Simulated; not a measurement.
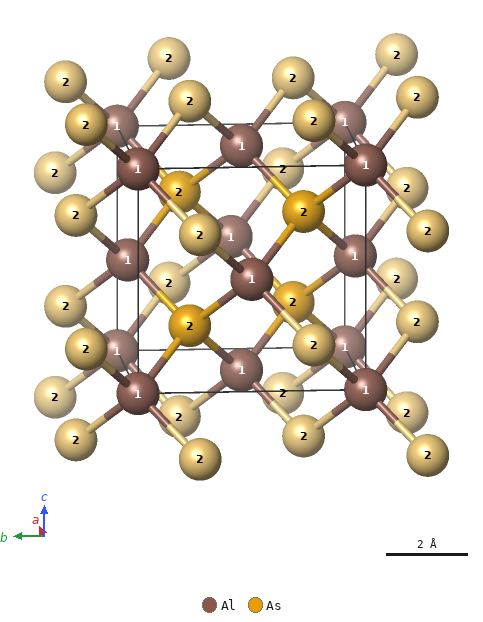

**Figure 1.** The structure as given in the input (ball-and-stick view of the cell 4 times as large as that of the calculation, set on its symmetry axes, seen at an oblique angle; neighbours outside the cell are drawn fainter; atoms are numbered from 1 in the order of the input).

Dielectric-response calculation, with input and output: AlAs

The run: dielectric-response calculation of AlAs (F-43m, 2 atoms in the cell). Method and program: DFT PBE, scalar-relativistic, plane waves, PAW, no spin polarisation.

The structure derives from an entry of the Crystallography Open Database. Figures and captions count atoms from 1; the log counts them from 0 in places.

Input file:
```yaml
crystal:
  lattice:
    - [0.0, 2.8304, 2.8304]
    - [2.8304, 0.0, 2.8304]
    - [2.8304, 2.8304, 0.0]
  atoms:
    - { symbol: Al, position: [0.0, 0.0, 0.0] }
    - { symbol: As, position: [0.25, 0.25, 0.25] }
basis:
  ecutwfc: 420
  ecutrho_ratio: 4
kpoints:
  mp_grid: { grid: [6, 6, 6] }
hamiltonian:
  xc: pbe
scf:
  occupations: { method: fixed }
output:
  forces: true
  stress: false
  eigenvalues: true
dielectric:
  field_mesh: kpoints
```

Run on 4 threads of AMD EPYC (Zen 3), 189 GiB of memory available, shared host.

Command:
```bash
dft run input.yaml --threads 4 --pin off --max-ram 10240MiB --backend cpu --events-out ev --progress --plain --runs-dir out
```

Output:
```
Engine: dft, x86_64-unknown-linux-gnu
Pseudopotentials: kind: paw
Pseudopotential: Al, paw, valence charge 3, recommended cutoff 420 eV (normal), Al.paw
Pseudopotential: As, paw, valence charge 15, recommended cutoff 420 eV (normal), As.paw
Functional definition: PBE
  parameter kappa = 0.804
  parameter beta = 0.06672455060314922
  exchange = pbe_x(kappa = kappa, mu = beta*pi^2/3)
  correlation = pbe_c(beta = beta)
Crystal: 2 atoms, lattice volume = 45.350 Å³
Basis set: ecut = 420 eV, 893 PW (Γ), exchange–correlation on 54×54×54 points (8 copies of the dense FFT grid, shifted against one another)
Bands: 13, of which v1, the nominal top of the filled ones, is band 9 counted from 1 (8 counted from 0)
Symmetry: 24 space group operations
k-points: 46 of 216 (irreducible under 4 space group operations, time reversal used)
Non-local potential: Al, projectors of the file, l = 0: 2, l = 1: 2, l = 2: 1
Non-local potential: As, projectors of the file, l = 0: 2, l = 1: 2, l = 2: 3, l = 3: 1
PAW form: soft (Blöchl's): semilocal exchange-correlation on the pseudo side does not see the compensation charge
PAW one-centre angular grid: Al, 110 points (default); XC on 64 Gauss nodes
PAW one-centre angular grid: As, 590 points (default); XC on 64 Gauss nodes
Initial density: superposition of atomic densities (neutral atoms: chi_scale 0, normalization atom), corrected by the library's trained network
Initial wavefunctions: pseudopotential atomic-orbital guess
Functional: x = pbe(κ = 0.804, μ = 0.2195149727645171), c = pbe(β = 0.06672455060314922)
SCF iter   1: F=—  HF=-5394.591824 eV  |F-HF|=—  |Δ(HF+E_count)|=         —  Δρ=1.42e-3  dr2=1.65e-3  ethr=1.77e-3  ⟨swp⟩=4.7  Hψ=3085  notcnv=0  defer=85
preconditioner: auto → none  [insulator: Δε(μ)=1.420 eV  Ē_g=9.905 eV  n_scr=14 (ndim 8)  ℏωp=15.6 eV  f_vac=0.006  ε∞_Penn≈3.5]
SCF iter   2: F=—  HF=-5394.591134 eV  |F-HF|=—  |Δ(HF+E_count)|=   6.90e-4  Δρ=4.36e-4  dr2=8.00e-5  ethr=9.18e-6  ⟨swp⟩=2.1  Hψ=1154  notcnv=0  defer=84
SCF iter   3: F=—  HF=-5394.591173 eV  |F-HF|=—  |Δ(HF+E_count)|=   3.85e-5  Δρ=1.76e-4  dr2=8.91e-6  ethr=4.44e-7  ⟨swp⟩=2.2  Hψ=769  notcnv=0  defer=52
SCF iter   4: F=—  HF=-5394.591183 eV  |F-HF|=—  |Δ(HF+E_count)|=   9.95e-6  Δρ=1.99e-5  dr2=1.41e-7  ethr=4.95e-8  ⟨swp⟩=2.0  Hψ=782  notcnv=0
SCF iter   5: F=—  HF=-5394.591183 eV  |F-HF|=—  |Δ(HF+E_count)|=   5.95e-7  Δρ=7.68e-6  dr2=1.91e-8  ethr=7.86e-10  ⟨swp⟩=2.0  Hψ=1012  notcnv=0
SCF iter   6: F=—  HF=-5394.591183 eV  |F-HF|=—  |Δ(HF+E_count)|=   9.51e-9  Δρ=1.79e-6  dr2=1.12e-9  ethr=1.06e-10  ⟨swp⟩=2.0  Hψ=1009  notcnv=0
SCF iter   7: F=-5394.591183 eV  HF=-5394.591183 eV  |F-HF|=1.27e-11  |Δ(HF+E_count)|=  9.46e-10  Δρ=1.54e-7  dr2=7.05e-12  ethr=1.00e-12  ⟨swp⟩=6.2  Hψ=2945  notcnv=0
SCF 1 converged in 7 iterations: F = -5394.591183 eV  dr2 = 7.05e-12
  greatest PAW one-centre occupation: 0.999 electrons in one spin orbital (limit 2), on the As atom at site 1 (counted from 0), in its partial waves of l = 2
NSCF: frozen V_eff on 2 k-points
DFPT response loops at Γ: preconditioner auto → none (the input reference at scf.mixing.eps_inf says where Resta's filter doesn't serve); β = 0.50; Broyden in place of MSR1
WARN: field response: the 6×6×6 k-mesh looks too coarse for the field response at k = (0.0000, 0.0000, 0.0000), direct gap 2.053 eV: take ε∞, Z* and everything formed from them as unconverged in the mesh. The response there varies over an interband length of 2.37 Å as this mesh's differences read it, which a coarse mesh reads short; the mesh's real-space period, 24.0 Å, is under 14 times that, 33.2 Å: field_mesh: auto, beside no phonons.dynamical_quadrupoles, solves it inside a basis that this mesh spans and, under method: fd, where it gets none, on a denser mesh; else type a denser kpoints.mp_grid, and compare
SCF converged after 7 iterations
Free energy (F): -5394.591183 eV
Harris-Foulkes:  -5394.591183 eV  (|F-HF|=1.27e-11)
Internal energy: -5394.591183 eV  (E = F + TS)
E sigma→0 (E₀):  -5394.591183 eV
Fermi energy:    6.372227 eV
--- Per-component energies (eV) ---
  E_band       = -266.153532
  E_kinetic    = 126.864480
  E_local      = -2113.773263  (includes V_loc(G=0)·N_el)
  E_nonlocal   = -659.942860
  E_hartree    = 1130.805643
  E_xc         = -119.120733
  E_vxc        = -108.470674  (∫ρ·V_xc dr)
  E_paw        = -2303.088398  (= ΣΔE_a)
  E_vpaw       = 227.557491  (= ΣTr[D̂ρ^β])
  E_aug_tail   = 0.000006  (compensation charges beyond the density's cutoff)
  E_ewald      = -1456.336059
  E_smearing   = -0.000000  (= −TS)
  E_closure    = 0.000000  (closes the sum)
  Σ components = -5394.591183   (vs F -5394.591183, Δ=0.00e0)
--- Forces (eV/Å), atoms counted from 1 ---
  atom   1  Al    -0.00000000    -0.00000000     0.00000000
  atom   2  As     0.00000000     0.00000000    -0.00000000
  max |Σ_I F_I| component: 5.26e-17 eV/Å
--- Band table (eV; the first three rows and the last of 46) ---
  k-point 0: bands = ["-27.9895", "-27.9895", "-27.9895", "-27.9789", "-27.9789", "-5.4914", "6.3722", "6.3722", "6.3722", "8.4253", "10.6720", "10.6720", "10.6720"]
  k-point 1: bands = ["-27.9894", "-27.9893", "-27.9893", "-27.9789", "-27.9789", "-5.2235", "4.2796", "6.1104", "6.1104", "9.2010", "11.1072", "11.1072", "11.5720"]
  k-point 2: bands = ["-27.9893", "-27.9888", "-27.9888", "-27.9788", "-27.9788", "-4.5460", "1.8879", "5.7115", "5.7115", "8.7459", "11.2432", "11.2432", "13.8753"]
  k-point 45: bands = ["-27.9892", "-27.9887", "-27.9879", "-27.9790", "-27.9785", "-3.6626", "1.2590", "3.2078", "4.3519", "10.3085", "10.9674", "13.0900", "13.7905"]
--- Dielectric response (ions clamped): 1 representative field direction + reference, on 46 of 216 k-points (Σ response iterations 8) ---
  k mesh reduced under 4 symmetry operations, with k and −k counted as one. Each operation leaves every solved perturbation unchanged. A smaller set is not considered because the run solves the response to a homogeneous field
  ε∞ (high-frequency dielectric tensor):
        8.757902    -0.000000    -0.000000
       -0.000000     8.757902     0.000000
        0.000000     0.000000     8.757902
  Born effective charges Z* (e; rows j = field, columns β = displacement):
    site 0:
         2.13539   -0.00000    0.00000
         0.00000    2.13539    0.00000
         0.00000   -0.00000    2.13539
    site 1:
        -2.13539    0.00000   -0.00000
        -0.00000   -2.13539    0.00000
        -0.00000    0.00000   -2.13539
  Z* charge neutrality: 5.886e-7 e pre-enforcement
  k-mesh period / interband length: 24.0 Å / 2.37 Å = 10.14 at k = (0.0000, 0.0000, 0.0000), direct gap 2.053 eV — UNDER 14: by this measure the k-mesh is too coarse for the response
```

Results in brief:

| quantity | value |
| --- | --- |
| outcome | converged |
| space group (tolerance 0.01 Å) | F-43m (216) |
| electrons treated | 18 |
| free energy | −5394.5912 eV |
| Fermi energy | 6.372 eV |
| gap on the k-point mesh | 1.44 eV |
| largest force (length of the vector) | under 0.001 eV/Å |
| ε∞ (xx, yy, zz) | 8.76, 8.76, 8.76 |
| Born charges (mean of the diagonal) | Al1 (2.14 e); As2 (−2.14 e) |
| wall time | 12 s (CPU time 23 s) |
| peak memory | 0.41 GiB |

The program warns: the k-point mesh is coarse for the field response.
